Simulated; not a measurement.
# Dielectric function of PbTe

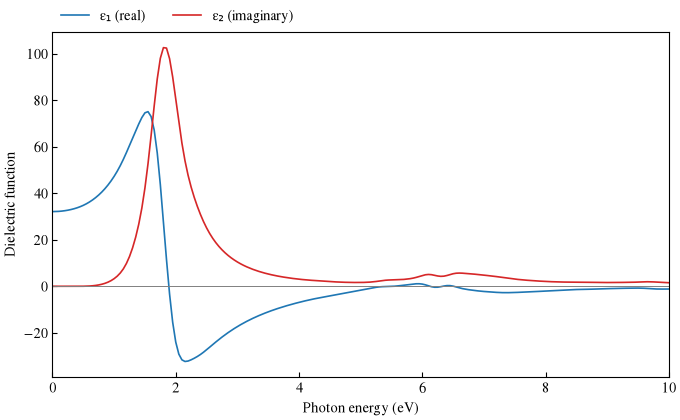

PbTe (space group Fm3̄m, No. 225); a = 6.462 Å. The response was computed with LDA, for independent particles, on a mesh of 8 × 8 × 8 k-points, with Gaussian lines of 0.25 eV full width.

The curve of ε₁ starts from ε∞ = 32.11, which gives a refractive index of 5.67 for light well below the gap. ε₂ is largest at 1.8 eV, where it reaches 103. ε₁ first turns negative at 1.9 eV. The smallest vertical gap on the mesh is 0.65 eV.

Small bumps, above all near the onset, can be left over from the k-mesh. Local fields are left out. LDA as a rule gives too small a gap, while the missing spin–orbit coupling, sizeable for Pb and Te, as a rule widens it.

Run time: 18 s on 4 threads of AMD EPYC 9R14 (Zen 4), shared host (SCF and optical response, LDA, TePb, 2 atoms, k-mesh 6×6×6, cutoff 420 eV, dense mesh 8×8×8).
